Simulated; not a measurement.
# P_N (+1) in a 54-atom cell of GaN (F-43m)

Wanted: the geometry of P_N at charge +1 in GaN (F-43m), and the states that it brings. We take a cell of 54 host atoms with 1 N taken out and 1 P put in.

Program: an electronic-structure code. Level of theory: plane-wave PAW DFT, r2SCAN; relaxation and single points of a defect supercell at fixed charge in a uniform background. Results are calculated unless marked as measured.

## (1) The starting structure

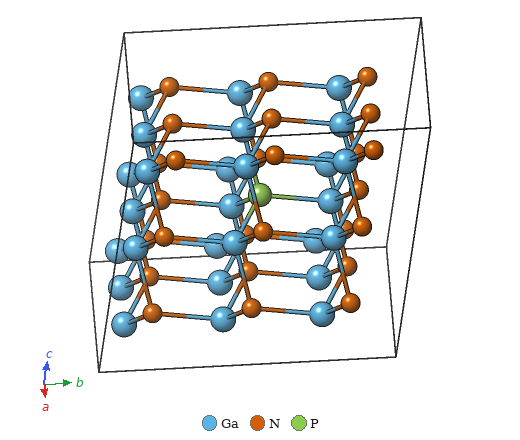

The starting structure, seen slightly off an axis (gallium blue, nitrogen orange, phosphorus green).

The cell holds 54 atoms: 27 Ga, 26 N and 1 P. Its edges and angles: a = 9.542 Å, b = 9.542 Å, c = 9.542 Å, α = 60.0°, β = 60.0°, γ = 60.0°. It derives from GaN (space group F-43m). Nearest the centre at fractional (0.417, 0.417, 0.417): P28 at 0.00 Å, Ga29 at 1.95 Å, Ga45 at 1.95 Å, Ga33 at 1.95 Å, Ga27 at 1.95 Å, N46 at 3.18 Å, N34 at 3.18 Å, N16 at 3.18 Å. The cell carries charge +1.

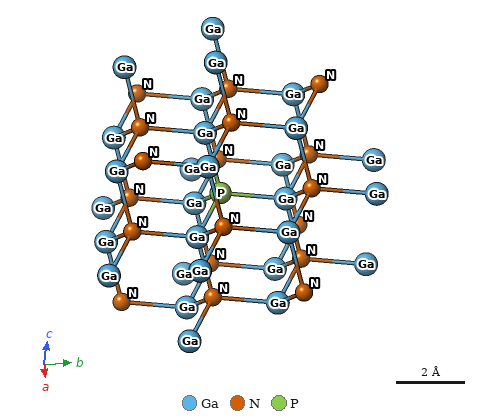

The atoms within 5 Å of the centre.

As a file:

```xyz
54
Lattice="0.0000 6.7473 6.7473 6.7473 0.0000 6.7473 6.7473 6.7473 0.0000" Properties=species:S:1:pos:R:3 pbc="T T T"
Ga    0.0000    0.0000    0.0000
N     1.1245    1.1245    1.1245
Ga    2.2491    2.2491    0.0000
N     3.3736    3.3736    1.1245
Ga    4.4982    4.4982    0.0000
N     5.6227    5.6227    1.1245
Ga    2.2491    0.0000    2.2491
N     3.3736    1.1245    3.3736
Ga    4.4982    2.2491    2.2491
N     5.6227    3.3736    3.3736
Ga    6.7473    4.4982    2.2491
N     7.8718    5.6227    3.3736
Ga    4.4982    0.0000    4.4982
N     5.6227    1.1245    5.6227
Ga    6.7473    2.2491    4.4982
N     7.8718    3.3736    5.6227
Ga    8.9964    4.4982    4.4982
N    10.1209    5.6227    5.6227
Ga    0.0000    2.2491    2.2491
N     1.1245    3.3736    3.3736
Ga    2.2491    4.4982    2.2491
N     3.3736    5.6227    3.3736
Ga    4.4982    6.7473    2.2491
N     5.6227    7.8718    3.3736
Ga    2.2491    2.2491    4.4982
N     3.3736    3.3736    5.6227
Ga    4.4982    4.4982    4.4982
P     5.6227    5.6227    5.6227
Ga    6.7473    6.7473    4.4982
N     7.8718    7.8718    5.6227
Ga    4.4982    2.2491    6.7473
N     5.6227    3.3736    7.8718
Ga    6.7473    4.4982    6.7473
N     7.8718    5.6227    7.8718
Ga    8.9964    6.7473    6.7473
N    10.1209    7.8718    7.8718
Ga    0.0000    4.4982    4.4982
N     1.1245    5.6227    5.6227
Ga    2.2491    6.7473    4.4982
N     3.3736    7.8718    5.6227
Ga    4.4982    8.9964    4.4982
N     5.6227   10.1209    5.6227
Ga    2.2491    4.4982    6.7473
N     3.3736    5.6227    7.8718
Ga    4.4982    6.7473    6.7473
N     5.6227    7.8718    7.8718
Ga    6.7473    8.9964    6.7473
N     7.8718   10.1209    7.8718
Ga    4.4982    4.4982    8.9964
N     5.6227    5.6227   10.1209
Ga    6.7473    6.7473    8.9964
N     7.8718    7.8718   10.1209
Ga    8.9964    8.9964    8.9964
N    10.1209   10.1209   10.1209
```

The host's dielectric constants go in as inputs: 6.00 for the electrons alone, 10.56 with the ions, computed on the host (DFPT, PBEsol, on the r2SCAN cell), and a cell off the functional's own equilibrium shifts the ionic part.

The cell's shortest repeat is 9.5 Å.

The run is spin-polarised, with the moment locked to 1 μB.

## (2) Relaxing the atoms, r2SCAN

Each atom starts 0.05 Å or so off its site in a random direction: a symmetric start keeps its symmetry, and would miss off-centre moves and Jahn–Teller distortions. Forces are taken on a 2×2×2 shifted mesh. The cell holds 1 electron fewer than the neutral one, with a uniform background that keeps it neutral on the whole. The electron count is odd, so at least one spin is unpaired; this run locks the moment at 1 μB.

File qp1_M1.relax/input.yaml:

```yaml
crystal:
  lattice:
    - [0.0, 2.24909694, 2.24909694]
    - [2.24909694, 0.0, 2.24909694]
    - [2.24909694, 2.24909694, 0.0]
  atoms:
    - { symbol: Ga, position: [0.0, 0.0, 0.0] }
    - { symbol: "N", position: [0.25, 0.25, 0.25] }
  supercell: [3, 3, 3]
  defects: [{ substitution: { at: 27, symbol: P } }]
total_charge: 1
basis:
  ecutwfc: 500
  xc_grid: 2
hamiltonian:
  xc: r2scan
  pseudopotentials: { kind: paw, paw: { folder: soft_1 } }
kpoints:
  mp_grid: { grid: [2, 2, 2], shift: [0.5, 0.5, 0.5] }
magnetization:
  spin_polarized: true
  initial_magnetization: 1
  spin_locking: { lock_magnetization: hard }
scf:
  occupations: { method: fixed }
  max_iter: 100
output:
  forces: true
  charged_corrections: { epsilon: 6.0, static_epsilon: 10.56 }
relax:
  f_tol: 0.02
  max_steps: 80
  random_displacement: { amplitude: 0.05, seed: 8316 }
checkpoint:
  write: "../qp1_M1.relax.run"
  compress: false
  write_wavefunctions: true
  write_every: 100000
```

Run with:

```
dft run input.yaml --threads 4 --pin off --max-ram 7536MiB --backend cpu --events-out ev --progress --plain --runs-dir out
```

Numbers of over 12 decimals in the logs are rounded to 6 here.

Log:

```text
[... repeated set-up lines and file paths are left out, and long positions are rounded to six places ...]
Warning: This run holds its total moment fixed (magnetization.spin_locking.lock_magnetization: hard) and mixes its density by anderson or broyden (scf.mixing.algorithm, typed or taken by auto). [...]
Engine: dft, aarch64-unknown-linux-gnu
Pseudopotentials: kind: paw
Pseudopotential: Ga, paw, valence charge 13, recommended cutoff 500 eV (meta_gga), soft_1/Ga.paw
Pseudopotential: N, paw, valence charge 5, recommended cutoff 500 eV (meta_gga), soft_1/N.paw
Pseudopotential: P, paw, valence charge 5, recommended cutoff 500 eV (meta_gga), soft_1/P.paw
Functional definition: r2SCAN
  parameter k0 = 0.174
  parameter k1 = 0.065
  parameter a1 = 4.9479
  exchange = r2scan_x(k0 = k0, k1 = k1, a1 = a1)
  correlation = r2scan_c
Crystal: 54 atoms, lattice volume = 614.353 Å³
Basis set: ecut = 500 eV, 15593 PW (Γ), exchange–correlation on 144×144×144 points (8 copies of the dense FFT grid, shifted against one another)
Bands: 297, of which v1, the nominal top of the filled ones, is band 243 counted from 1 (242 counted from 0)
Symmetry: 1 space group operations
k-points: 4 of 8 (time reversal used)
Non-local potential: Ga, projectors of the file, l = 0: 2, l = 1: 2, l = 2: 3, l = 3: 1
Non-local potential: N, projectors of the file, l = 0: 2, l = 1: 2, l = 2: 1
Non-local potential: P, projectors of the file, l = 0: 2, l = 1: 2, l = 2: 1
PAW form: soft (Blöchl's): semilocal exchange-correlation on the pseudo side does not see the compensation charge
PAW frozen core: Ga, regenerated for the run's functional (the file was generated under x = pbe(κ = 0.804, μ = 0.219515), c = pbe(β = 0.066725))
PAW frozen core: N, regenerated for the run's functional (the file was generated under x = pbe(κ = 0.804, μ = 0.219515), c = pbe(β = 0.066725))
PAW frozen core: P, regenerated for the run's functional (the file was generated under x = pbe(κ = 0.804, μ = 0.219515), c = pbe(β = 0.066725))
PAW one-centre angular grid: Ga, 590 points (default); XC on 160 Gauss nodes
PAW one-centre angular grid: N, 302 points (default); XC on 160 Gauss nodes
PAW one-centre angular grid: P, 302 points (default); XC on 160 Gauss nodes
Initial density: superposition of atomic densities (chi_scale 0.1, normalization cell, long waves kept (reshape's long-wave potential 0.19 eV rms))
Starting moments: Σ|m| = 1 μB on 54 of 54 sites
Initial wavefunctions: pseudopotential atomic-orbital guess
Functional: x = r2scan, c = r2scan; τ floored in thin density (d = 2e-4 eV/Å³)
SCF iter   1: F=—  HF=-113153.789992 eV  |F-HF|=—  |Δ(HF+E_count)|=         —  Δρ=5.96e-2 (↑5.90e-2 ↓5.96e-2)  dr2=6.67e1  dr2_τ=1.78e0  dr2_m=2.87e-2  M=1.000 μB ∫|m|=1.026 μB  β_m=1.20  ethr=3.10e-3  ⟨swp⟩=5.0  Hψ=6930  notcnv=0  defer=400
preconditioner: auto → Resta (q_TF=auto, 2.623 Å⁻¹)  ε∞=4.4  [insulator: Δε(μ)=0.029 eV  Ē_g=17.941 eV  n_scr=168 (ndim 8)  ℏωp=33.0 eV  f_vac=0.000  ε∞_Penn≈4.4]
spin=Collinear: Resta preconditioning applied to the charge; magnetization (m = ρ↑ − ρ↓) channel mixes plain (no charge-response kernel on spin).
SCF iter   2: F=—  HF=-113142.353131 eV  |F-HF|=—  |Δ(HF+E_count)|=    1.14e1  Δρ=3.83e-2 (↑3.83e-2 ↓3.76e-2)  dr2=2.50e1  dr2_τ=9.16e-2  dr2_m=1.23e-3  M=1.000 μB ∫|m|=1.199 μB  β_m=1.20  ethr=3.10e-3  ⟨swp⟩=2.0  Hψ=4146  notcnv=0  defer=399  κ⁻¹=1.0e0(r=1)
SCF iter   3: F=—  HF=-113139.853807 eV  |F-HF|=—  |Δ(HF+E_count)|=    2.50e0  Δρ=1.69e-2 (↑1.63e-2 ↓1.69e-2)  dr2=4.08e0  dr2_τ=2.17e-2  dr2_m=2.00e-3  M=1.000 μB ∫|m|=1.270 μB  β_m=1.20  ethr=3.10e-3  ⟨swp⟩=2.2  Hψ=3940  notcnv=0  defer=411  κ⁻¹=7.8e-2(r=2)
SCF iter   4: F=—  HF=-113139.612971 eV  |F-HF|=—  |Δ(HF+E_count)|=   2.41e-1  Δρ=8.68e-3 (↑8.68e-3 ↓8.48e-3)  dr2=1.10e0  dr2_τ=1.03e-2  dr2_m=8.72e-4  M=1.000 μB ∫|m|=1.235 μB  β_m=1.20  ethr=8.41e-4  ⟨swp⟩=2.0  Hψ=2618  notcnv=0  defer=415  κ⁻¹=1.2e-2(r=3)
SCF iter   5: F=—  HF=-113139.552860 eV  |F-HF|=—  |Δ(HF+E_count)|=   6.01e-2  Δρ=2.58e-3 (↑2.58e-3 ↓2.39e-3)  dr2=1.12e-1  dr2_τ=6.48e-4  dr2_m=6.71e-4  M=1.000 μB ∫|m|=1.210 μB  β_m=1.20  ethr=2.27e-4  ⟨swp⟩=2.4  Hψ=3730  notcnv=0  defer=420  κ⁻¹=4.4e-4(r=4)
SCF iter   6: F=—  HF=-113139.592728 eV  |F-HF|=—  |Δ(HF+E_count)|=   3.99e-2  Δρ=1.70e-3 (↑1.34e-3 ↓1.70e-3)  dr2=3.12e-2  dr2_τ=1.65e-4  dr2_m=5.51e-4  M=1.000 μB ∫|m|=1.222 μB  β_m=1.20  ethr=2.31e-5  ⟨swp⟩=3.0  Hψ=3737  notcnv=0  defer=420  κ⁻¹=3.1e-4(r=5)
SCF iter   7: F=—  HF=-113139.608504 eV  |F-HF|=—  |Δ(HF+E_count)|=   1.58e-2  Δρ=8.40e-4 (↑8.40e-4 ↓7.63e-4)  dr2=7.82e-3  dr2_τ=4.07e-5  dr2_m=8.65e-5  M=1.000 μB ∫|m|=1.225 μB  β_m=1.20  ethr=6.44e-6  ⟨swp⟩=2.8  Hψ=3731  notcnv=0  defer=420  κ⁻¹=8.0e-5(r=6)
SCF iter   8: F=—  HF=-113139.610405 eV  |F-HF|=—  |Δ(HF+E_count)|=   1.90e-3  Δρ=3.68e-4 (↑3.13e-4 ↓3.68e-4)  dr2=1.38e-3  dr2_τ=1.42e-5  dr2_m=2.86e-5  M=1.000 μB ∫|m|=1.220 μB  β_m=1.20  ethr=1.61e-6  ⟨swp⟩=2.0  Hψ=3230  notcnv=0  defer=419  κ⁻¹=2.3e-5(r=7)
SCF iter   9: F=—  HF=-113139.610550 eV  |F-HF|=—  |Δ(HF+E_count)|=   1.45e-4  Δρ=1.36e-4 (↑1.36e-4 ↓1.24e-4)  dr2=2.06e-4  dr2_τ=2.44e-6  dr2_m=2.94e-6  M=1.000 μB ∫|m|=1.222 μB  β_m=1.20  ethr=2.85e-7  ⟨swp⟩=2.0  Hψ=3522  notcnv=0  defer=420  κ⁻¹=5.9e-6(r=8)
SCF iter  10: F=—  HF=-113139.610663 eV  |F-HF|=—  |Δ(HF+E_count)|=   1.13e-4  Δρ=6.85e-5 (↑6.85e-5 ↓5.37e-5)  dr2=3.28e-5  dr2_τ=4.89e-7  dr2_m=1.27e-6  M=1.000 μB ∫|m|=1.222 μB  β_m=1.20  ethr=4.25e-8  ⟨swp⟩=2.0  Hψ=3879  notcnv=0  defer=420  κ⁻¹=2.2e-6(r=8)
SCF iter  11: F=—  HF=-113139.610733 eV  |F-HF|=—  |Δ(HF+E_count)|=   7.00e-5  Δρ=3.24e-5 (↑3.08e-5 ↓3.24e-5)  dr2=7.92e-6  dr2_τ=1.14e-7  dr2_m=9.56e-8  M=1.000 μB ∫|m|=1.222 μB  β_m=1.20  ethr=2.06e-9  ⟨swp⟩=4.0  Hψ=7869  notcnv=0  κ⁻¹=2.7e-6(r=8)
SCF iter  12: F=-113139.610760 eV  HF=-113139.610755 eV  |F-HF|=5.19e-6  |Δ(HF+E_count)|=   2.20e-5  Δρ=1.70e-5 (↑1.70e-5 ↓1.70e-5)  dr2=2.79e-6  dr2_τ=2.67e-8  dr2_m=4.69e-8  M=1.000 μB ∫|m|=1.222 μB  ethr=1.63e-9  ⟨swp⟩=3.0  Hψ=6288  notcnv=0
SCF 1 converged in 12 iterations: F = -113139.610760 eV  dr2 = 2.79e-6
  greatest PAW one-centre occupation: 0.994 electrons in one spin orbital (limit 2), on the Ga atom at site 50 (counted from 0), in its partial waves of l = 2
relax step   1: F+E_penalty+E_count = -113139.61076030 eV  Δ(F+E_penalty+E_count) = +0.000e0 eV  max|allowed force component| = 5.319e0 eV/Å  Δτ_max = 0.0000 Å  (12 SCF iters, dr2 threshold 1.00e-5 eV, accepted)
[... the SCF cycles and remarks between the steps are left out from here to the last step ...]
[...]
SCF iter   3: F=—  HF=-113143.661985 eV  |F-HF|=—  |Δ(HF+E_count)|=   4.40e-5  Δρ=4.63e-5 (↑4.55e-5 ↓4.63e-5)  dr2=1.81e-5  dr2_τ=7.49e-8  dr2_m=1.25e-8  M=1.000 μB ∫|m|=1.174 μB  β_m=1.20  ethr=1.50e-8  ⟨swp⟩=2.0  Hψ=3707  notcnv=0  defer=398  κ⁻¹=1.8e-1(r=2)
SCF iter   4: F=—  HF=-113143.661986 eV  |F-HF|=—  |Δ(HF+E_count)|=   9.29e-7  Δρ=1.01e-5 (↑1.01e-5 ↓9.90e-6)  dr2=2.12e-6  dr2_τ=1.21e-8  dr2_m=7.68e-9  M=1.000 μB ∫|m|=1.174 μB  β_m=1.20  ethr=3.73e-9  ⟨swp⟩=2.0  Hψ=3710  notcnv=0  defer=398  κ⁻¹=6.5e-3(r=3)
SCF iter   5: F=—  HF=-113143.661987 eV  |F-HF|=—  |Δ(HF+E_count)|=   1.04e-6  Δρ=5.25e-6 (↑5.13e-6 ↓5.25e-6)  dr2=6.99e-7  dr2_τ=2.45e-9  dr2_m=3.69e-9  M=1.000 μB ∫|m|=1.174 μB  β_m=1.20  ethr=4.37e-10  ⟨swp⟩=2.0  Hψ=3710  notcnv=0  defer=398  κ⁻¹=1.4e-3(r=4)
SCF iter   6: F=—  HF=-113143.661987 eV  |F-HF|=—  |Δ(HF+E_count)|=   2.84e-7  Δρ=3.20e-6 (↑2.90e-6 ↓3.20e-6)  dr2=2.30e-7  dr2_τ=8.15e-10  dr2_m=1.27e-9  M=1.000 μB ∫|m|=1.174 μB  β_m=1.20  ethr=1.44e-10  ⟨swp⟩=2.0  Hψ=3710  notcnv=0  defer=398  κ⁻¹=5.9e-4(r=5)
SCF iter   7: F=—  HF=-113143.661987 eV  |F-HF|=—  |Δ(HF+E_count)|=   9.26e-9  Δρ=1.35e-6 (↑1.35e-6 ↓1.10e-6)  dr2=3.30e-8  dr2_τ=1.90e-10  dr2_m=1.26e-9  M=1.000 μB ∫|m|=1.174 μB  β_m=1.20  ethr=2.06e-11  ⟨swp⟩=4.0  Hψ=6783  notcnv=0  κ⁻¹=1.7e-4(r=6)
SCF iter   8: F=—  HF=-113143.661987 eV  |F-HF|=—  |Δ(HF+E_count)|=   3.04e-9  Δρ=8.60e-7 (↑5.11e-7 ↓8.60e-7)  dr2=1.02e-8  dr2_τ=6.57e-11  dr2_m=6.84e-10  M=1.000 μB ∫|m|=1.174 μB  β_m=1.20  ethr=6.81e-12  ⟨swp⟩=3.0  Hψ=6080  notcnv=0  κ⁻¹=5.8e-5(r=7)
SCF iter   9: F=-113143.661987 eV  HF=-113143.661987 eV  |F-HF|=1.75e-9  |Δ(HF+E_count)|=   6.07e-9  Δρ=6.55e-7 (↑4.01e-7 ↓6.55e-7)  dr2=6.99e-9  dr2_τ=2.59e-11  dr2_m=1.89e-10  M=1.000 μB ∫|m|=1.174 μB  ethr=2.10e-12  ⟨swp⟩=3.0  Hψ=6080  notcnv=0
SCF 6 converged in 9 iterations: F = -113143.661987 eV  dr2 = 6.99e-9
relax step   6: F+E_penalty+E_count = -113143.66198697 eV  Δ(F+E_penalty+E_count) = -1.935e-4 eV  max|allowed force component| = 7.969e-3 eV/Å  Δτ_max = 0.0017 Å  (9 SCF iters, accepted)
NSCF: frozen V_eff on 4 k-points
the band table was solved once a step of the walk had ended and its energy, with any forces and stress, was formed, with the checks that follow a solve (9257 applications of the Hamiltonian). They found nothing against the state; [...]
iter 1 solved again at ethr=1.43e-12 eV; its pass at ethr=3.10e-3 eV (dr2=6.94e-9 eV) is discarded
SCF iter   1: F=—  HF=-113143.661987 eV  |F-HF|=—  |Δ(HF+E_count)|=         —  Δρ=6.55e-7 (↑4.01e-7 ↓6.55e-7)  dr2=6.99e-9  dr2_τ=2.59e-11  dr2_m=1.90e-10  M=1.000 μB ∫|m|=1.174 μB  β_m=1.20  ethr=1.43e-12  ⟨swp⟩=2.0  Hψ=8421  notcnv=0
SCF iter   2: F=-113143.661987 eV  HF=-113143.661987 eV  |F-HF|=8.73e-10  |Δ(HF+E_count)|=   2.40e-9  Δρ=4.87e-7 (↑3.54e-7 ↓4.87e-7)  dr2=4.55e-9  dr2_τ=1.33e-11  dr2_m=4.90e-11  M=1.000 μB ∫|m|=1.174 μB  ethr=1.43e-12  ⟨swp⟩=3.0  Hψ=4437  notcnv=0
SCF 7 converged in 2 iterations: F = -113143.661987 eV  dr2 = 4.55e-9
NSCF: frozen V_eff on 4 k-points
the band table was solved once a step of the walk had ended and its energy, with any forces and stress, was formed, with the checks that follow a solve (7103 applications of the Hamiltonian). They found nothing against the state; [...]
SCF converged after 2 iterations
Stability not checked: this state was not tested for a lower state beside it, because the mixer in use, unlike msr1, does not test its closes by its own steps (another_mixer; see scf.mixing.algorithm and scf.lower_state_search)
Magnetization: 1.0000 μB (243.0000 up, 242.0000 down)
Absolute magnetization: 1.1757 μB (∫|ρ↑−ρ↓|, with the PAW one-centre terms)
Spin contamination: 0.0023 ħ² per cell (⟨S²⟩ above its minimum at these occupations)
Per-site moments (μB) at R_I (Å): [(3.96217145054476e-5, 0.802863), (0.00883388, 0.800785), (0.00242271, 0.792485), [... 51 left out ...]
Free energy (F): -113143.661987 eV
Harris-Foulkes:  -113143.661987 eV  (|F-HF|=8.73e-10)
Internal energy: -113143.661987 eV  (E = F + TS)
E sigma→0 (E₀):  -113143.661987 eV
Fermi energy:    9.897694 (↑ 9.701166, ↓ 9.897694) eV
--- Per-component energies (eV) ---
  E_band       = -333.263428
  E_kinetic    = 6438.569432
  E_local      = -38268.482084  (includes V_loc(G=0)·N_el)
  E_nonlocal   = -1436.930220
  E_hartree    = 24335.777128
  E_xc         = -3136.101958
  E_vxc        = -3760.839582  (∫ρ·V_xc dr)
  E_paw        = -58247.441618  (= ΣΔE_a)
  E_vpaw       = -12181.225412  (= ΣTr[D̂ρ^β])
  E_aug_tail   = 0.000526  (compensation charges beyond the density's cutoff)
  E_vtau       = 204.089775  (kinetic-family band-sum trace: ∫τ·v_τ [+ j·A + Jᵃ·Aᵃ] dr)
  E_ewald      = -42810.560902
  E_core_change = -18.492291  (= ΣΔE_core)
  E_smearing   = -0.000000  (= −TS)
  E_closure    = -0.000000  (closes the sum)
  E_deformation_potential = 18.304546  (in the stress; not in F)
  Σ components = -113143.661987   (vs F -113143.661987, Δ=0.00e0)
--- Forces (eV/Å), atoms counted from 1 ---
  atom   1  Ga     0.00167679     0.00141160     0.00306560
  atom   2  N     -0.00190416    -0.00035614    -0.00004962
  [... 9 atoms left out ...]
  atom  12  N     -0.00042135    -0.00059424    -0.00003573
  [... 3 atoms left out ...]
  atom  16  N     -0.00022596     0.00199847     0.00082742
  [... 10 atoms left out ...]
  atom  27  Ga     0.00253644    -0.00097300     0.00228894
  atom  28  P      0.00305535     0.00362686    -0.00402446
  atom  29  Ga    -0.00678642    -0.00488976     0.00377244
  atom  30  N      0.00376323     0.00058362    -0.00412629
  [... 2 atoms left out ...]
  atom  33  Ga    -0.00650034    -0.00070695    -0.00699743
  atom  34  N      0.00047499     0.00126991     0.00330813
  [... 10 atoms left out ...]
  atom  45  Ga     0.00438984    -0.00095388     0.00097756
  atom  46  N     -0.00614172     0.00084011     0.00022004
  [... 8 atoms left out ...]
  max |Σ_I F_I| component: 4.76e-3 eV/Å
--- Charged-cell corrections in eV (Makov–Payne, q = +1.000 e, ε = 10.560) ---
  F (periodic)     = -113143.661987  (uncorrected; the corrections below are reported, never added to it)
  E_corr1          = +0.231646  (monopole, q²α_M/2εL)
  F Makov-Payne    = -113143.430341  (F + E_corr1; no measured alignment; for a localised charge, not one spread in a band: unchecked)
  no potential alignment in this run, which stands beside a crystal: run the host's input off dft write-host-input, and read the two finished runs by dft place-levels (neither reads a slab, a wire or a sheet, whose cell leaves a vacuum)
--- Band table (eV; the first three rows and the last of 8) ---
  k-point 0 ↑: bands = ["-7.1852", "-6.7214", "-6.5752", "-6.5677", [... 289 left out ...] "19.0586", "19.1041", "19.3909", "19.9841"]
  k-point 1 ↑: bands = ["-7.0055", "-6.8512", "-6.6898", "-6.6429", [... 289 left out ...] "18.7296", "18.8496", "19.1163", "19.4700"]
  [... further k-points left out ...]
--- Relaxed structure (6 steps of the walk, 6 accepted, 0 SCFs on fresh bases) ---
  F+E_penalty+E_count = -113143.66198697 eV   max|allowed force component| = 7.969e-3 eV/Å
  atoms:
    - { symbol: Ga, position: [0.000573, -0.000904, -0.000158] }
    - { symbol: N, position: [0.084212, 0.082795, 0.083124] }
    [... 9 atoms left out ...]
    - { symbol: N, position: [0.079495, 0.416905, 0.753276] }
    [... 3 atoms left out ...]
    - { symbol: N, position: [0.078577, 0.753521, 0.417577] }
    [... 10 atoms left out ...]
    - { symbol: Ga, position: [0.323726, 0.322171, 0.323167] }
    - { symbol: P, position: [0.417400, 0.416111, 0.415698] }
    - { symbol: Ga, position: [0.324231, 0.322479, 0.700066] }
    - { symbol: N, position: [0.418418, 0.416913, 0.754402] }
    [... 2 atoms left out ...]
    - { symbol: Ga, position: [0.323229, 0.698739, 0.324317] }
    - { symbol: N, position: [0.418196, 0.753997, 0.417585] }
    [... 10 atoms left out ...]
    - { symbol: Ga, position: [0.700226, 0.321564, 0.324448] }
    - { symbol: N, position: [0.755413, 0.416720, 0.417609] }
    [... 8 atoms left out ...]
```

Elapsed: 16 min, on 4 threads of Arm Neoverse V1, shared host; peak memory 6.1 GiB.

(Part 1 of 2 ends here.)

[Logs are printed without paths, hosts, clocks, repeated set-up lines and the standing remarks that a program may print on its own settings, such as how far it seeks lower states.]

[Hosts, paths, dates, database ids (printed as entryN), source tags and the programs' standing remarks are cut or masked in the printed files.]

[A defect's name tells the site on which it was built; relaxed atoms can leave that site.]

[For some hosts the program warned that the k-mesh of the response run may be too coarse for force constants and the static dielectric constant; such warnings are not shown here.]
